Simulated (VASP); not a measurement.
# CrSiTe3: magnetic orders, part 2 of 3

Aim: compare collinear orders of CrSiTe3. The start is a computed cell from the Materials Project.

VASP 6.6.1, plane waves and PAW; the level of theory is named at each step.

Still holding for the runs below: The magnetic state follows from one typed start and may not be the lowest.

So far, largest spin moment in the PAW sphere (μB): step 2 (magnetic order, 10 atoms, start order ferro) 3.48.

## (3) Magnetic order, 10 atoms, start order antiferro

This step: PBE, DFT+U (Cr d 3.5 eV), spin-polarised, from moments of both signs; plane waves and PAW (Cr_pv, Si, Te) (VASP 6.6.1).

INCAR

```
SYSTEM = CrSiTe3
PREC = Normal
ENCUT = 350
EDIFF = 1E-06
NELM = 150
ISMEAR = -1
SIGMA = 0.05
LREAL = .FALSE.
ALGO = Normal
GGA = PE
NBANDS = 44
ISPIN = 2
MAGMOM = 3 -3 0 0 0 0 0 0 0 0
LDAU = .TRUE.
LDAUTYPE = 2
LDAUL = 2 -1 -1
LDAUU = 3.5 0 0
LDAUJ = 0 0 0
LDAUPRINT = 1
LASPH = .TRUE.
LMAXMIX = 4
LORBIT = 11
LWAVE = .FALSE.
LCHARG = .TRUE.
KPAR = 4
AMIX = 0.2
BMIX = 1E-04
AMIX_MAG = 0.8
BMIX_MAG = 1E-04
```

POSCAR

```
CrSiTe3
1.0
    3.4152614328      1.9718021076      7.2576780084
   -3.4152614328      1.9718021076      7.2576780084
    0.0000000000     -3.9436042152      7.2576780084
Cr Si Te
2 2 6
Direct
    0.6661873000      0.6661873000      0.6661873000
    0.3338127000      0.3338127000      0.3338127000
    0.0522024200      0.0522024200      0.0522024200
    0.9477975800      0.9477975800      0.9477975800
    0.7211835100      0.0776504400      0.4397477900
    0.4397477900      0.7211835100      0.0776504400
    0.0776504400      0.4397477900      0.7211835100
    0.9223495600      0.5602522100      0.2788164900
    0.5602522100      0.2788164900      0.9223495600
    0.2788164900      0.9223495600      0.5602522100
```

KPOINTS

```
Automatic mesh
0
Gamma
6 6 6
0 0 0
```

The projector-augmented-wave data sets are Cr_pv, Si and Te (PBE family, release 64).

Run with:

```
$ mpirun -np 4 vasp_std
```

What it wrote:

```text
[... set-up lines as in an earlier step ...]
 entering main loop
       N       E                     dE             d eps       ncg     rms          rms(c)
DAV:   1     0.363784473777E+03    0.36378E+03   -0.24805E+04  8304   0.973E+02
DAV:   2    -0.141507464062E+02   -0.37794E+03   -0.36409E+03  8280   0.246E+02
DAV:   3    -0.454052706910E+02   -0.31255E+02   -0.30748E+02  8888   0.681E+01
DAV:   4    -0.464055677976E+02   -0.10003E+01   -0.99428E+00  9536   0.124E+01
DAV:   5    -0.464357818775E+02   -0.30214E-01   -0.30187E-01  9920   0.214E+00    0.211E+01
DAV:   6    -0.467360314200E+02   -0.30025E+00   -0.31402E+01 10092   0.312E+01    0.189E+01
DAV:   7    -0.460497963447E+02    0.68624E+00   -0.80263E+00  9548   0.201E+01    0.106E+01
DAV:   8    -0.463093750761E+02   -0.25958E+00   -0.11063E+00  8808   0.596E+00    0.714E+00
DAV:   9    -0.463009815210E+02    0.83936E-02   -0.40797E-01  9120   0.329E+00    0.401E+00
DAV:  10    -0.463709709601E+02   -0.69989E-01   -0.17601E-01  9256   0.368E+00    0.162E+00
DAV:  11    -0.463770091630E+02   -0.60382E-02   -0.23697E-02  9004   0.809E-01    0.898E-01
DAV:  12    -0.463764162879E+02    0.59288E-03   -0.66720E-03  9624   0.602E-01    0.570E-01
DAV:  13    -0.463768852306E+02   -0.46894E-03   -0.27465E-03  9556   0.266E-01    0.278E-01
DAV:  14    -0.463768681067E+02    0.17124E-04   -0.32794E-04  8392   0.981E-02    0.939E-02
DAV:  15    -0.463768558972E+02    0.12210E-04   -0.11101E-04  9248   0.690E-02    0.572E-02
DAV:  16    -0.463768598777E+02   -0.39805E-05   -0.17473E-05  9368   0.261E-02    0.250E-02
DAV:  17    -0.463768583302E+02    0.15475E-05   -0.88007E-06  9000   0.201E-02    0.216E-02
DAV:  18    -0.463768574644E+02    0.86580E-06   -0.25985E-06  7240   0.135E-02
   1 F= -.46376857E+02 E0= -.46376817E+02  d E =-.806157E-04  mag=     0.0000
```

The job ended after 2.1 min (4 MPI ranks of Intel Xeon Platinum 8488C (Sapphire Rapids), shared host; peak memory 2.3 GiB).

Parts of OUTCAR (step 3):

```text
The static configuration has the point symmetry S_6 .

 Found     40 irreducible k-points:

   NELECT =      68.0000    total number of electrons

atom =   1  type =  1  l = 2

 onsite density matrix

spin component  1

  0.7781  0.1784 -0.0000  0.0022 -0.0000
  0.1784  0.6290  0.0000  0.0000  0.0022
 -0.0000  0.0000  0.9067 -0.0000  0.0000
  0.0022  0.0000 -0.0000  0.6290 -0.1784
 -0.0000  0.0022  0.0000 -0.1784  0.7781

spin component  2

  0.0521 -0.0594  0.0000 -0.0004  0.0000
 -0.0594  0.1079 -0.0000  0.0000 -0.0004
  0.0000 -0.0000  0.0205  0.0000  0.0000
 -0.0004  0.0000  0.0000  0.1079  0.0594
  0.0000 -0.0004  0.0000  0.0594  0.0521

 occupancies and eigenvectors

  o =  0.0144  v =  0.0000  0.0000  0.0000  0.0000  0.0000 -0.0065 -0.0002 -0.0000 -0.5362  0.8440      0.0000  0.0000  0.0000  0.0000  0.0000  0.0000  0.0000  0.0000  0.0000  0.0000
  o =  0.0144  v =  0.0000  0.0000  0.0000  0.0000  0.0000 -0.8440 -0.5362  0.0000  0.0002 -0.0065      0.0000  0.0000  0.0000  0.0000  0.0000  0.0000  0.0000  0.0000  0.0000  0.0000
  o =  0.0205  v =  0.0000  0.0000  0.0000  0.0000  0.0000  0.0000 -0.0000 -1.0000  0.0000 -0.0000      0.0000  0.0000  0.0000  0.0000  0.0000  0.0000  0.0000  0.0000  0.0000  0.0000
  o =  0.1456  v =  0.0000  0.0000  0.0000  0.0000  0.0000  0.0039 -0.0000 -0.0000 -0.8441 -0.5362      0.0000  0.0000  0.0000  0.0000  0.0000  0.0000  0.0000  0.0000  0.0000  0.0000
  o =  0.1456  v =  0.0000  0.0000  0.0000  0.0000  0.0000 -0.5362  0.8441 -0.0000 -0.0000 -0.0039      0.0000  0.0000  0.0000  0.0000  0.0000  0.0000  0.0000  0.0000  0.0000  0.0000
  o =  0.5102  v = -0.0068  0.0000 -0.0000  0.8324  0.5542  0.0000  0.0000  0.0000  0.0000  0.0000      0.0000  0.0000  0.0000  0.0000  0.0000  0.0000  0.0000  0.0000  0.0000  0.0000
  o =  0.5102  v = -0.5542  0.8324  0.0000 -0.0000 -0.0068  0.0000  0.0000  0.0000  0.0000  0.0000      0.0000  0.0000  0.0000  0.0000  0.0000  0.0000  0.0000  0.0000  0.0000  0.0000
  o =  0.8969  v = -0.0102  0.0000 -0.0000 -0.5542  0.8323  0.0000  0.0000  0.0000  0.0000  0.0000      0.0000  0.0000  0.0000  0.0000  0.0000  0.0000  0.0000  0.0000  0.0000  0.0000
  o =  0.8969  v =  0.8323  0.5542 -0.0000  0.0000  0.0102  0.0000  0.0000  0.0000  0.0000  0.0000      0.0000  0.0000  0.0000  0.0000  0.0000  0.0000  0.0000  0.0000  0.0000  0.0000
  o =  0.9067  v = -0.0000  0.0000  1.0000 -0.0000  0.0000  0.0000  0.0000  0.0000  0.0000  0.0000      0.0000  0.0000  0.0000  0.0000  0.0000  0.0000  0.0000  0.0000  0.0000  0.0000

atom =   2  type =  1  l = 2

 onsite density matrix

spin component  1

spin component  2

 occupancies and eigenvectors

  o =  0.0144  v = -0.0065 -0.0002 -0.0000 -0.5362  0.8440  0.0000  0.0000  0.0000  0.0000  0.0000      0.0000  0.0000  0.0000  0.0000  0.0000  0.0000  0.0000  0.0000  0.0000  0.0000
  o =  0.0144  v =  0.8440  0.5362 -0.0000 -0.0002  0.0065  0.0000  0.0000  0.0000  0.0000  0.0000      0.0000  0.0000  0.0000  0.0000  0.0000  0.0000  0.0000  0.0000  0.0000  0.0000
  o =  0.0205  v =  0.0000  0.0000  1.0000 -0.0000  0.0000  0.0000  0.0000  0.0000  0.0000  0.0000      0.0000  0.0000  0.0000  0.0000  0.0000  0.0000  0.0000  0.0000  0.0000  0.0000
  o =  0.1456  v =  0.0039 -0.0000 -0.0000 -0.8441 -0.5362  0.0000  0.0000  0.0000  0.0000  0.0000      0.0000  0.0000  0.0000  0.0000  0.0000  0.0000  0.0000  0.0000  0.0000  0.0000
  o =  0.1456  v = -0.5362  0.8441 -0.0000 -0.0000 -0.0039  0.0000  0.0000  0.0000  0.0000  0.0000      0.0000  0.0000  0.0000  0.0000  0.0000  0.0000  0.0000  0.0000  0.0000  0.0000
  o =  0.5102  v =  0.0000  0.0000  0.0000  0.0000  0.0000 -0.0068  0.0000 -0.0000  0.8324  0.5542      0.0000  0.0000  0.0000  0.0000  0.0000  0.0000  0.0000  0.0000  0.0000  0.0000
  o =  0.5102  v =  0.0000  0.0000  0.0000  0.0000  0.0000 -0.5542  0.8324  0.0000 -0.0000 -0.0068      0.0000  0.0000  0.0000  0.0000  0.0000  0.0000  0.0000  0.0000  0.0000  0.0000
  o =  0.8969  v =  0.0000  0.0000  0.0000  0.0000  0.0000 -0.0102  0.0000 -0.0000 -0.5542  0.8323      0.0000  0.0000  0.0000  0.0000  0.0000  0.0000  0.0000  0.0000  0.0000  0.0000
  o =  0.8969  v =  0.0000  0.0000  0.0000  0.0000  0.0000  0.8323  0.5542 -0.0000  0.0000  0.0102      0.0000  0.0000  0.0000  0.0000  0.0000  0.0000  0.0000  0.0000  0.0000  0.0000
  o =  0.9067  v =  0.0000  0.0000  0.0000  0.0000  0.0000 -0.0000  0.0000  1.0000 -0.0000  0.0000      0.0000  0.0000  0.0000  0.0000  0.0000  0.0000  0.0000  0.0000  0.0000  0.0000

 E-fermi :   5.3485

 spin component 1
 k-point     1 :       0.0000    0.0000    0.0000
  band No.  band energies     occupation
    ...
     30       3.9658      1.00000
     31       3.9658      1.00000
     32       4.6047      1.00000
     33       4.9994      0.99907
     34       4.9994      0.99907
     35       6.2572      0.00000
     36       6.2572      0.00000
     37       7.3234      0.00000
     38       7.4754      0.00000
     39       7.9889      0.00000
    ...

 k-point     2 :       0.1667    0.0000    0.0000
  band No.  band energies     occupation
    ...
     30       3.7906      1.00000
     31       3.9744      1.00000
     32       4.3454      1.00000
     33       4.6105      1.00000
     34       4.7730      0.99999
     35       6.0562      0.00000
     36       6.2660      0.00000
     37       7.5361      0.00000
     38       7.7026      0.00000
     39       7.9871      0.00000
    ...

 k-point     3 :       0.3333   -0.0000    0.0000
  band No.  band energies     occupation
    ...
     30       3.6154      1.00000
     31       3.7736      1.00000
     32       4.1281      1.00000
     33       4.2882      1.00000
     34       4.5796      1.00000
     35       5.9937      0.00000
     36       6.1150      0.00000
     37       7.1211      0.00000
     38       7.6448      0.00000
     39       7.8781      0.00000
    ...

 k-point     4 :       0.5000    0.0000    0.0000
  band No.  band energies     occupation
    ...
     30       3.6098      1.00000
     31       3.6904      1.00000
     32       4.0035      1.00000
     33       4.1612      1.00000
     34       4.5239      1.00000
     35       5.8183      0.00008
     36       6.1950      0.00000
     37       6.8862      0.00000
     38       7.2850      0.00000
     39       7.8353      0.00000
    ...

  Total        2.6515881      2.6515881      4.4195563      0.0000002      0.0000000      0.0000000
  in kB       14.4870650     14.4870650     24.1464353      0.0000010      0.0000000      0.0000000
  external PRESSURE =      17.7068551 kB  Pullay stress =       0.0000000 kB

 POSITION                                       TOTAL-FORCE (eV/Angst)
 -----------------------------------------------------------------------------------
      0.00000      0.00000     14.50492         0.000000     -0.000000     -0.006056
      0.00000      0.00000      7.26812         0.000000     -0.000000      0.006056
      0.00000      0.00000      1.13661         0.000000     -0.000000     -0.008434
      0.00000      0.00000     20.63643         0.000000     -0.000000      0.008434
      2.19783     -0.15905      8.98923        -0.008796      0.002749      0.362414
     -0.96118      1.98290      8.98923         0.002017     -0.008992      0.362414
     -1.23666     -1.82386      8.98923         0.006778      0.006243      0.362414
      1.23666      1.82386     12.78381        -0.006778     -0.006243     -0.362414
      0.96118     -1.98290     12.78381        -0.002017      0.008992     -0.362414
     -2.19783      0.15905     12.78381         0.008796     -0.002749     -0.362414
 -----------------------------------------------------------------------------------
    total drift:                               -0.000000     -0.000000      0.000000

  FREE ENERGIE OF THE ION-ELECTRON SYSTEM (eV)
  ---------------------------------------------------
  free  energy   TOTEN  =       -46.3768574644 eV

  energy  without entropy=      -46.3767768487  energy(sigma->0) =      -46.37681716

 total charge
# of ion       s       p       d       tot
------------------------------------------
    1        0.253   6.212   4.040  10.506
    2        0.253   6.212   4.040  10.506
    3        0.773   0.861   0.000   1.633
    4        0.773   0.861   0.000   1.633
    5        1.381   2.001   0.035   3.417
    6        1.381   2.001   0.035   3.417
    7        1.381   2.001   0.035   3.417
    8        1.381   2.001   0.035   3.417
    9        1.381   2.001   0.035   3.417
   10        1.381   2.001   0.035   3.417
--------------------------------------------------
tot         10.336  26.150   8.291  44.777

 magnetization (x)
# of ion       s       p       d       tot
------------------------------------------
    1        0.036   0.035   3.370   3.441
    2       -0.036  -0.035  -3.370  -3.441
    3       -0.000   0.000   0.000   0.000
    4        0.000  -0.000   0.000  -0.000
    5        0.000  -0.001  -0.000  -0.001
    6        0.000  -0.001  -0.000  -0.001
    7        0.000  -0.001  -0.000  -0.001
    8       -0.000   0.001   0.000   0.001
    9       -0.000   0.001   0.000   0.001
   10       -0.000   0.001   0.000   0.001
--------------------------------------------------
tot          0.000  -0.000   0.000  -0.000

[... 8 parts as in an earlier step ...]

[... 4 further parts left out ...]
```

Numbers from this step:

| Property | Result |
| --- | --- |
| free energy (TOTEN) | -46.38 eV |
| Fermi energy | 5.348 eV |
| gap on the k-mesh | 0.7360 eV |
| least direct gap on the k-mesh | 1.142 eV |

Spin moment in the PAW sphere by atom:

```csv
atom,spin moment in the PAW sphere (μB)
Cr1,3.44
Cr2,-3.44
Si3,0.00
Si4,0.00
Te5,0.00
Te6,0.00
Te7,0.00
Te8,0.00
Te9,0.00
Te10,0.00
```

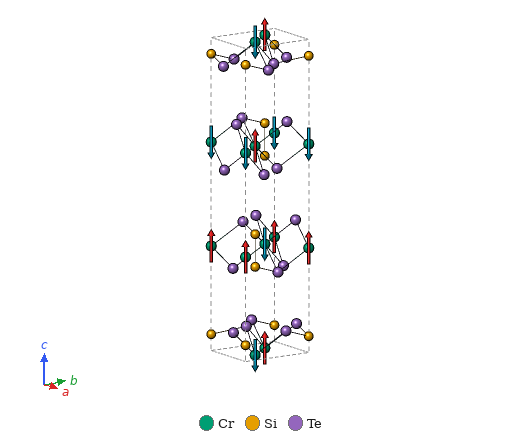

Spin moment in the PAW sphere as arrows, the longest 3.44 μB. Up and down stand for the sign. Arrows give size and sign along the axis of quantisation, drawn up and down the page. The two directions have two colours. Bonds to atoms that aren't drawn are left out. Some periodic images of atoms are drawn too.

Force by atom:

```csv
atom,x (eV/Å),y (eV/Å),z (eV/Å),size
Cr1,0.000,0.000,-0.006,0.006
Cr2,0.000,0.000,0.006,0.006
Si3,0.000,0.000,-0.008,0.008
Si4,0.000,0.000,0.008,0.008
Te5,-0.009,0.003,0.362,0.363
Te6,0.002,-0.009,0.362,0.363
Te7,0.007,0.006,0.362,0.363
Te8,-0.007,-0.006,-0.362,0.363
Te9,-0.002,0.009,-0.362,0.363
Te10,0.009,-0.003,-0.362,0.363
```

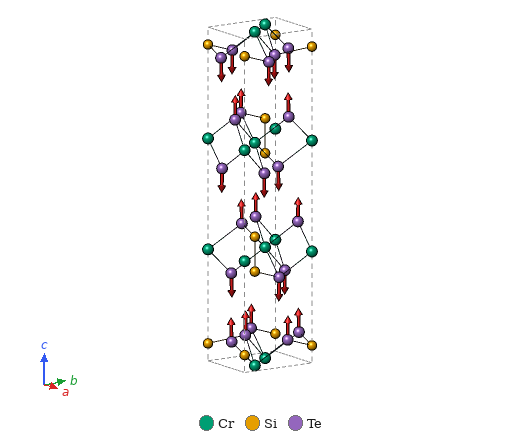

Force as arrows, the longest 0.363 eV/Å. Bonds to atoms that aren't drawn are left out. Some periodic images of atoms are drawn too.

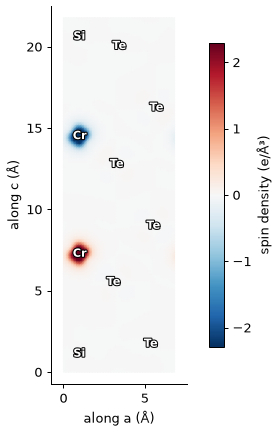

Spin density in the ac plane of the conventional cell at fractional y = 0.000, with atoms of Cr and Si and Te within 0.2 Å of it. The map starts off the cell's origin, so that atoms lie inside it.

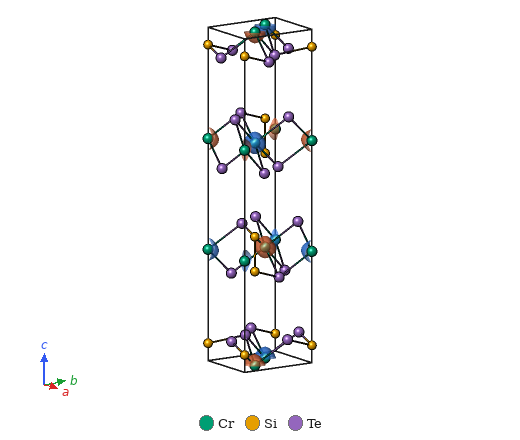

Surfaces of spin density = ±0.75 e/Å³, which hold about 50 % of the integral of its size. The two colours are the two signs. Bonds to atoms that aren't drawn are left out.

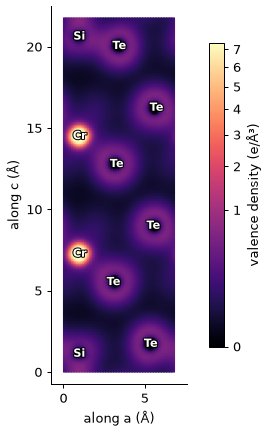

Valence density in the ac plane of the conventional cell at fractional y = 0.000, with atoms of Cr and Si and Te within 0.2 Å of it. It is the smooth field of the valence electrons, not physical close to the nuclei. The map starts off the cell's origin, so that atoms lie inside it. The colour scale is stretched toward low values.

The largest moment at the end is 3.44 μB, and the moments of the cell sum to 0.00 μB.

[end of part 2 of 3]

[Lines on the potential files, build, host, timing and source positions are cut from VASP's logs without a mark.]

[Logs are printed without paths, hosts, clocks, repeated set-up lines and the standing remarks that a program may print on its own settings, such as how far it seeks lower states.]

[Hosts, paths, dates, database ids (printed as entryN), source tags and the programs' standing remarks are cut or masked in the printed files.]

[Runs that stopped without an error message from VASP are left out.]

[In band tables of VASP the shares of atoms and orbitals are scaled to a sum of 1 inside the atoms' spheres.]
